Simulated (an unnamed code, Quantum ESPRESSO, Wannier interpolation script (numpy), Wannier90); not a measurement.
# Spin Hall response of TaN

Aim: the intrinsic spin Hall conductivity of TaN and its change with filling.

Calculated with the unnamed code; PBE, plane waves, spinors with spin–orbit coupling; Wannier interpolation.

## 1. The starting structure

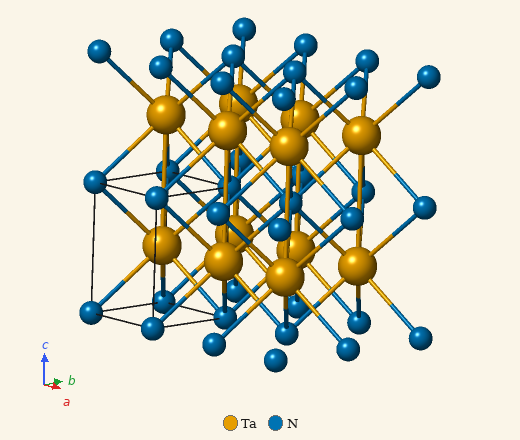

The starting structure, seen slightly off an axis (tantalum orange, nitrogen blue). 3×2×2 cells are drawn. Bonds to atoms that aren't drawn are left out. Some periodic images of atoms are drawn too.

The cell is taken from the Crystallography Open Database. 

## 2. Self-consistent run

Without spin–orbit coupling the spin Hall conductivity of a non-magnetic crystal vanishes, so the run uses two-component states. It also sets the energy scale for the windows of the Wannier step. A path through the zone is solved too, as a test for the model.

Input file input.yaml:

```yaml
crystal:
  lattice:
    - [2.938, 0.0, 0.0]
    - [-1.469, 2.5443826363, 0.0]
    - [0.0, 0.0, 2.883]
  atoms:
    - { symbol: Ta, position: [0.3333333333, 0.6666666667, 0.5] }
    - { symbol: "N", position: [0.0, 0.0, 0.0] }
kpoints:
  mp_grid: { grid: [12, 12, 10] }
  band_path:
    path:
      - [0.0, 0.0, 0.0]
      - [0.5, 0.0, 0.0]
      - [0.3333333333, 0.3333333333, 0.0]
      - [0.0, 0.0, 0.0]
      - [0.0, 0.0, 0.5]
      - [0.5, 0.0, 0.5]
    npoints: 15
scf:
  occupations: { method: fermi_dirac, width: 0.05 }
  n_extra_bands: 12
  max_iter: 120
hamiltonian:
  xc: pbe
  pseudopotentials: { kind: nc_fr }
magnetization:
  noncollinear: true
  spin_orbit: true
basis:
  ecutwfc: 910.0
output:
  write_bands: true
  eigenvalues: true
checkpoint:
  write: ck
accuracy: high
```

Run with:

```sh
dft run input.yaml --threads 2 --pin off --max-ram 6144MiB --backend cpu --events-out ev --progress --plain --runs-dir out
```

Numbers of over 12 decimals in the logs are rounded to 6 here.

Log:

```text
Warning: basis.ecutwfc = 910 eV is below the records' recommended 1142.878222 eV, and the density's cutoff is lower with it unless basis.ecutrho_ratio is high enough to keep the records' density cutoff: compare with a run at a higher cutoff
scf.n_extra_bands = 12 over 18 filled bands (N_el = 18.0): the run solves 30 bands
Engine: dft, aarch64-unknown-linux-gnu
Pseudopotentials: kind: nc_fr
Pseudopotential: Ta, nc_fr, valence charge 13, recommended cutoff 789.130201 eV (normal), Ta.nc_fr.paw (PseudoDojo's, or run here from an input of PseudoDojo's: the run reads no file of this project's for it)
Pseudopotential: N, nc_fr, valence charge 5, recommended cutoff 1142.878222 eV (normal), N.nc_fr.paw (PseudoDojo's, or run here from an input of PseudoDojo's: the run reads no file of this project's for it)
Functional definition: PBE
  parameter kappa = 0.804
  parameter beta = 0.066725
  exchange = pbe_x(kappa = kappa, mu = beta*pi^2/3)
  correlation = pbe_c(beta = beta)
non-collinear run that drives no moment, with spin-orbit: no starting moment large enough to seed its density (crystal.atoms[].spin), no starting occupations that ask for one, no magnetisation constraint and no magnetic field, so the semilocal B_xc is pinned to zero
Crystal: 2 atoms, lattice volume = 21.552 Å³
Basis set: ecut = 910 eV, 1341 PW (Γ)
Bands: 30, of which v1, the nominal top of the filled ones, is band 18 counted from 1 (17 counted from 0)
Symmetry: 12 space group operations + 12 with time reversal
Magnetic group: BNS 187.210 (UNI 1440), of the structure as read, at distance tolerance 2.8e-5 Å
k-points: 114 of 1440 (time reversal used)
Projection manifold: j_resolved (fully-relativistic pseudo-atomic orbitals)
Non-local potential: Ta, projectors of the file, l = 0: 2, l = 1: 4, l = 2: 4, l = 3: 4
Non-local potential: N, projectors of the file, l = 0: 2, l = 1: 4
Initial density: superposition of atomic densities (chi_scale 0.1, normalization cell, long waves kept (reshape's long-wave potential 0.00 eV rms))
Initial wavefunctions: pseudopotential atomic-orbital guess
Functional: x = pbe(κ = 0.804, μ = 0.219515), c = pbe(β = 0.066725)
SCF iter   1: F=—  HF=-2059.688899 eV  |F-HF|=—  |Δ(HF+E_count)|=         —  Δρ=4.93e-2  dr2=3.63e-1  dr2_m=0.00e0 (ungated)  ethr=3.10e-3  |M|=0.00e0 ∫|m|=0.00e0 μB  |m|>n=0.0e0 m-floor=0.0e0 τ_xc=0.0e0  β_m=0.30  ⟨swp⟩=7.3  Hψ=19621  notcnv=0  defer=85
preconditioner: auto → none  [metal: Δε(μ)=0.065 eV  Ē_g=13.336 eV  σ=0.050 eV  W_gap=0.31  n_scr=8 (ndim 8)  ℏωp=25.3 eV  f_vac=0.000  D(μ)=0.06/eV (n_scr^D=0)  sad-step TF]
SCF iter   2: F=—  HF=-2059.665562 eV  |F-HF|=—  |Δ(HF+E_count)|=   2.33e-2  Δρ=3.66e-2  dr2=1.81e-1  dr2_m=0.00e0 (ungated)  ethr=2.01e-3  |M|=0.00e0 ∫|m|=0.00e0 μB  |m|>n=0.0e0 m-floor=0.0e0 τ_xc=0.0e0  β_m=0.65  ⟨swp⟩=1.0  Hψ=4332  notcnv=0  defer=185
SCF iter   3: F=—  HF=-2059.669351 eV  |F-HF|=—  |Δ(HF+E_count)|=   3.79e-3  Δρ=1.54e-2  dr2=5.84e-2  dr2_m=0.00e0 (ungated)  ethr=1.01e-3  |M|=0.00e0 ∫|m|=0.00e0 μB  |m|>n=0.0e0 m-floor=0.0e0 τ_xc=0.0e0  β_m=0.54  ⟨swp⟩=2.4  Hψ=4297  notcnv=0  defer=337
SCF iter   4: F=—  HF=-2059.656962 eV  |F-HF|=—  |Δ(HF+E_count)|=   1.24e-2  Δρ=1.99e-3  dr2=3.33e-4  dr2_m=0.00e0 (ungated)  ethr=3.24e-4  |M|=0.00e0 ∫|m|=0.00e0 μB  |m|>n=0.0e0 m-floor=0.0e0 τ_xc=0.0e0  β_m=0.71  ⟨swp⟩=2.3  Hψ=5065  notcnv=0  defer=454
SCF iter   5: F=—  HF=-2059.656983 eV  |F-HF|=—  |Δ(HF+E_count)|=   2.11e-5  Δρ=4.40e-4  dr2=2.28e-5  dr2_m=0.00e0 (ungated)  ethr=1.85e-6  |M|=0.00e0 ∫|m|=0.00e0 μB  |m|>n=0.0e0 m-floor=0.0e0 τ_xc=0.0e0  β_m=0.78  ⟨swp⟩=2.4  Hψ=5970  notcnv=0  defer=452
SCF iter   6: F=—  HF=-2059.656987 eV  |F-HF|=—  |Δ(HF+E_count)|=   3.69e-6  Δρ=7.49e-5  dr2=9.07e-7  dr2_m=0.00e0 (ungated)  ethr=1.27e-7  |M|=0.00e0 ∫|m|=0.00e0 μB  |m|>n=0.0e0 m-floor=0.0e0 τ_xc=0.0e0  β_m=0.74  ⟨swp⟩=2.0  Hψ=4809  notcnv=0  defer=452
SCF iter   7: F=-2059.656987 eV  HF=-2059.656987 eV  |F-HF|=4.09e-12  |Δ(HF+E_count)|=   9.47e-8  Δρ=1.44e-5  dr2=1.81e-8  dr2_m=0.00e0 (ungated)  ethr=5.56e-10  |M|=0.00e0 ∫|m|=0.00e0 μB  |m|>n=0.0e0 m-floor=0.0e0 τ_xc=0.0e0  ⟨swp⟩=9.9  Hψ=16431  notcnv=0
SCF 1 converged in 7 iterations: F = -2059.656987 eV  dr2 = 1.81e-8
NSCF: frozen V_eff on 76 k-points
SCF converged after 7 iterations
Magnetization: |M| = 0.0000 μB,  M = (+0.0000, +0.0000, +0.0000) μB
Absolute magnetization: 0.0000 μB (∫|m|)
  site 0: m = (+0.0000, +0.0000, +0.0000) μB, |m| = 0.0000 μB  (R = 0.92 Å)
  site 1: m = (+0.0000, +0.0000, +0.0000) μB, |m| = 0.0000 μB  (R = 0.92 Å)
Free energy (F): -2059.656987 eV
Harris-Foulkes:  -2059.656987 eV  (|F-HF|=4.09e-12)
Internal energy: -2059.656443 eV  (E = F + TS)
E sigma→0 (E₀):  -2059.656715 eV
Entropy (-TS):   -0.000544 eV (-0.272 meV/atom)
Fermi energy:    20.254659 eV
--- Per-component energies (eV) ---
  E_band       = -57.124718
  E_kinetic    = 662.567037
  E_local      = -869.121754  (includes V_loc(G=0)·N_el)
  E_nonlocal   = 97.742094
  E_hartree    = 212.043172
  E_xc         = -488.863869
  E_vxc        = -372.398167  (∫ρ·V_xc dr)
  E_ewald      = -1674.023123
  E_smearing   = -0.000544  (= −TS)
  E_closure    = -0.000000  (closes the sum)
  Σ components = -2059.656987   (vs F -2059.656987, Δ=0.00e0)
--- Band table (eV; the first three rows and the last of 114) ---
  k-point 0: bands = [... 14 lower, 15.9079, 15.9079, 17.1305, 17.1305, 22.2928, 22.2928, 23.4458, 23.4458, ... 8 higher]
  k-point 1: bands = [... 14 lower, 15.6551, 15.6551, 17.7544, 17.7544, 22.3260, 22.6263, 22.6263, 22.6744, ... 8 higher]
  k-point 2: bands = [... 14 lower, 15.8532, 15.8532, 18.9784, 18.9784, 21.1000, 21.4919, 21.4919, 21.5869, ... 8 higher]
  k-point 113: bands = [... 14 lower, 16.1181, 16.2194, 19.6854, 19.7628, 24.2567, 24.7530, 25.1250, 25.3496, ... 8 higher]
```

Elapsed: 31 s, on 2 threads of Arm Neoverse V2, shared host; peak memory 0.54 GiB.

Reading the cycles: dr2 is the Hartree energy of the density residual (eV), the measure of convergence; HF is the Harris–Foulkes estimate of the energy, which meets the free energy F at convergence.

Read from the output:

| Property | Result |
| --- | --- |
| Fermi energy | 20.25 eV |

The run, held to time reversal, converged; its Fermi energy lies at 20.25 eV on this program's zero.

The cutoff lies under the one recommended for these potentials, to save time; total energies need not be converged at it.

## 3. Wannier functions

The dense sums are done on a tight-binding model made from this coarse mesh. The frozen window covers the Fermi energy, where the model has to be best; the outer window reaches high to give the trial orbitals states to project on.

Trial orbitals: Ta 6s, Ta 5d, N 2s and N 2p (20 spinor functions). The windows are counted from the Fermi energy of the run before: outer to 17.2 eV above it, frozen to 3.0 eV.

input.yaml, the sections that differ from step 2:

```yaml
kpoints:
  mp_grid: { grid: [12, 12, 10] }
checkpoint:
  read: ck
  post_process_only: true
output:
  wannier:
    kmesh: [5, 5, 5]
    projections:
      - { species: Ta, l: s, shell: 6 }
      - { species: Ta, l: d, shell: 5 }
      - { species: "N", l: s, shell: 2 }
      - { species: "N", l: p, shell: 2 }
    seedname: w
    disentanglement: { window: [2.19, 37.47], frozen_window: [2.19, 23.25] }
# crystal, scf, hamiltonian, magnetization, basis, accuracy: as in step 2
```

Log:

```text
[...]
Crystal: 2 atoms, lattice volume = 21.552 Å³
Basis set: ecut = 910 eV, 1341 PW (Γ)
Bands: 30, of which v1, the nominal top of the filled ones, is band 18 counted from 1 (17 counted from 0)
Symmetry: 12 space group operations + 12 with time reversal
[...]
k-points: 114 of 1440 (time reversal used)
Projection manifold: j_resolved (fully-relativistic pseudo-atomic orbitals)
[...]
Stability of the state it starts from, as read at its close in the noncollinear treatment: not read negative (Ritz values of 1 − χ₀K, real part plus size of imaginary part, from 0.99 to 1.1, by its mixing steps under the symmetry group of the SCF that read it)
[...]
NSCF: frozen V_eff on 114 k-points
SCF 1: post-processed at a frozen density
[...]
the Wannier pass solved 18 of the 125 points of its mesh, and has the states at the others by symmetry: states obtained by the crystal's operations at points that were solved too leave a residual of 4.28e-13 eV (read by the count's bands and the next), within 5.56e-6 eV
[...]
post-processed at a frozen density (a non-self-consistent diagonalisation pass)
Frozen density: held to its close (this run's Kohn–Sham map moves it by 1.005 times the closing residual that it is held to, a close tighter than 2.5e-8 e/Å³ being held as that figure; up to 4 times is held)
Magnetization: |M| = 0.0000 μB,  M = (+0.0000, +0.0000, +0.0000) μB
Absolute magnetization: 0.0000 μB (∫|m|)
  site 0: m = (+0.0000, +0.0000, +0.0000) μB, |m| = 0.0000 μB  (R = 0.92 Å)
  site 1: m = (+0.0000, +0.0000, +0.0000) μB, |m| = 0.0000 μB  (R = 0.92 Å)
Free energy (F): -2059.656987 eV
[...]
Internal energy: -2059.656443 eV  (E = F + TS)
E sigma→0 (E₀):  -2059.656715 eV
Entropy (-TS):   -0.000544 eV (-0.272 meV/atom)
Fermi energy:    20.254659 eV
[...]
--- Band table (eV; the first three rows and the last of 114) ---
  k-point 0: bands = [... 14 lower, 15.9079, 15.9079, 17.1305, 17.1305, 22.2928, 22.2928, 23.4458, 23.4458, ... 8 higher]
  k-point 1: bands = [... 14 lower, 15.6551, 15.6551, 17.7544, 17.7544, 22.3260, 22.6263, 22.6263, 22.6744, ... 8 higher]
  k-point 2: bands = [... 14 lower, 15.8532, 15.8532, 18.9784, 18.9784, 21.1000, 21.4919, 21.4919, 21.5869, ... 8 higher]
  k-point 113: bands = [... 14 lower, 16.1181, 16.2194, 19.6854, 19.7628, 24.2567, 24.7530, 25.1250, 25.3496, ... 8 higher]
```

The job ended after 31 s (2 threads; peak memory 0.51 GiB).

The run warns that some states missed the solver's threshold; the test on the path below shows whether that reached the model.

The run wrote the overlaps, projections and energies for the next step.

## 4. Sums over the zone

Now the model is summed over the zone. Several meshes show the convergence; the finer ones use the symmetry of the state to skip equivalent points.

A script picks the subspace from the projections, lowers the spread by a short descent, and takes spin and orbital operators from the orthonormalised projections. Pairs of states closer than 0.02 eV are damped in the spin and orbital sums (the key broadening serves the optics alone). Meshes are rounded to multiples of the Wannier mesh, and the results are averaged over the point group, which imposes its zeros and equalities. The tops of the windows are set anew from the energies on the Wannier mesh. 

Input file berry.in:

```
seed = w
model = projections
fermi_energy = 20.25466
temperature = 100
threads = 2
electrons = 10
meshes = 35 35 35  80 80 80  120 120 120
reduce_mesh = true
outer_window = 2.19 36.66
frozen_window = 2.19 23.25
subspace_iterations = 15
spread_steps = 150
start = atomic
broadening = 0.2
plane = -0.5 -0.0 -0.5  1 0 0  0 0 1
plane_points = 61
node_window = 0.2
node_mesh = 14
bands_file = bands.tsv
path = 0 0 0  0.5 -0 0  0.33333333 0.33333333 0  0 0 0  0 0 0.5  0.5 -0 0.5
check_window = 1.5
```

Run with:

```sh
python berry.py berry.in
```

Log:

```text
Wannier interpolation of Berry-phase quantities

 bands 36, functions 20, k-points 125 (5 5 5), neighbours 8
 states in the outer window: 22 to 27; frozen: 10 to 14
 subspace: Omega_I = 20.7680 A^2 after 15 iterations; least singular value of the projections 2.57e-01; spread descent 75 steps; share on the trial orbitals 0.9929
 total spread 23.7942 A^2
   n      centre (A)                     spread (A^2)
   1    0.0000    1.9029    1.4415     1.8572
   2    0.0000    1.9029    1.4415     1.8572
   3    0.0000    1.6931    1.4415     1.5849
   4    0.0000    1.6931    1.4415     1.5849
   5    0.0000    1.6366    1.4415     1.1661
   6    0.0000    1.6366    1.4415     1.1661
[...]
sums are averaged over 24 operations of the point group (12 with time reversal)
 Fermi level of the model for 10 electrons at 100 K: 20.2578 eV (+3 meV from the typed one)

 bands on the path within 1.5 eV of the Fermi level: miss against the run's own, r.m.s. 72.4 meV, largest 318 meV (277 levels)
 model ready after 11 s

 anomalous Hall conductivity at the Fermi level (S/cm)
   mesh            T = 0: yz          zx          xy    |  T: yz          zx          xy       seconds   points summed
   35   35   35          0.0         0.0         0.0  |         0.0         0.0         0.0      13.2     42875
   80   80   80          0.0         0.0         0.0  |         0.0         0.0         0.0      10.6     33750
  120  120  120          0.0         0.0         0.0  |         0.0         0.0         0.0      31.1     99125
 mesh 35 35 35: spin Hall z:xy x:yz y:zx    -544.0     -12.7       8.7; orbital    2396.1     968.4    1033.2; Nernst   0.000   0.000   0.000
 mesh 80 80 80: spin Hall z:xy x:yz y:zx    -536.5     -34.8       8.5; orbital    2368.7     970.7    1040.6; Nernst   0.000   0.000   0.000
 mesh 120 120 120: spin Hall z:xy x:yz y:zx    -538.4     -33.9       8.6; orbital    2368.9     971.1    1039.2; Nernst   0.000   0.000   0.000
 largest part removed by the averaging on the shifted mesh 35 35 35 (noise of model and mesh): ahc 1, shc 5, ohc 70

 at the Fermi level, T = 100 K: states below 10.000, density of states 0.072 /eV a cell
[...]
plasma energies xx yy zz (eV):    0.574    0.574    0.665
[...]
spin Hall conductivity ((hbar/e) S/cm); rows current, columns field
   x         0.0        0.0        0.0
             0.0        0.0      -33.9
             0.0       -8.6        0.0
   y         0.0        0.0       33.9
             0.0        0.0        0.0
             8.6        0.0        0.0
   z         0.0     -538.4        0.0
           538.4        0.0        0.0
             0.0        0.0        0.0
 orbital (atom-centred) Hall conductivity ((hbar/e) S/cm); rows current, columns field
   x         0.0        0.0        0.0
             0.0        0.0      971.1
             0.0    -1039.2        0.0
   y         0.0        0.0     -971.1
             0.0        0.0        0.0
          1039.2        0.0        0.0
   z         0.0     2368.9        0.0
         -2368.9        0.0        0.0
             0.0        0.0        0.0
[...]
curvature map on 61 x 61 points: largest |Omega| x y z (A^2)       20.8       34.2       31.3

 touching points of neighbouring bands within 0.2 eV: 2 found (0 s; the search isn't exhaustive)
    k (fractional)              lower band  E-EF (eV)  Chern number
   0.0000   0.0033   0.3707       11       0.137 line or unresolved
  -0.0420  -0.0797  -0.4995       11       0.179 line or unresolved

 done after 68 s
```

It took 68 s on 2 threads; peak memory 0.22 GiB; 2.2 min of CPU time.

The model misses the run's bands near the Fermi energy by more than 50 meV r.m.s. or 400 meV, so its sums are not taken as properties.

Numbers from this step:

| Item | Value |
| --- | --- |
| least singular value of the projections | 0.2574 |
| miss along the path near the Fermi energy, r.m.s. | 0.07243 eV |
| miss along the path near the Fermi energy, largest | 0.3185 eV |

[end of part 1 of 2]

[Logs and program files are shortened in this print: banners, set-up blocks, solver, clock and traceback lines can be left out without a mark of their own.]

[Logs are printed without paths, hosts, clocks, repeated set-up lines and the standing remarks that a program may print on its own settings, such as how far it seeks lower states.]

[Hosts, paths, dates, database ids (printed as entryN), source tags and the programs' standing remarks are cut or masked in the printed files.]

[Where a cell is said to come from a database of computed structures, the database is the Materials Project.]

[Lattice constants of own cells that a recipe calls measured were typed without a cited source.]

[This study's Quantum ESPRESSO runs used version 7.5.]
